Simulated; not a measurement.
# How the atoms sit in ZnIn₂S₄

ZnIn₂S₄ (space group Fd3̄m, No. 227); a = 10.583 Å. The picture shows the structure after relaxing cell and atoms with PBEsol.

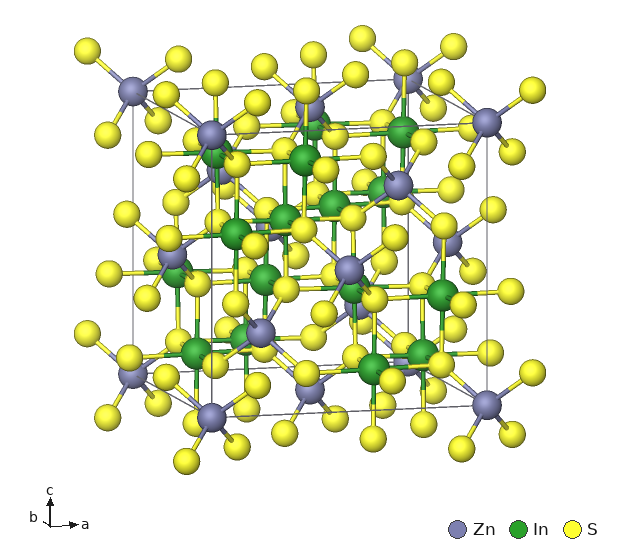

The frame is the conventional cell. Atoms beyond the cell are drawn where they complete the neighbours of those inside.

Each Zn has four S neighbours, 2.36 Å away, at the corners of a regular tetrahedron. Around each In lie six S, at the corners of an octahedron, 2.61 Å away. No two ZnS₄ tetrahedra have an atom in common. The InS₆ octahedra share edges with one another. Each S is bound to three In and one Zn. The bonds link all atoms into one three-dimensional net.

The conventional cell holds 8 formula units in 1185.2 Å³, which makes a density of 4.74 g/cm³. The structure is taken as given: this run doesn't tell whether it is the form that the compound takes at room conditions.

The run (cell relaxation, PBEsol, ZnIn2S4, 14 atoms, k-mesh 5×5×5, cutoff 420 eV) took 17 s on 4 threads of Arm Neoverse V2, shared host.
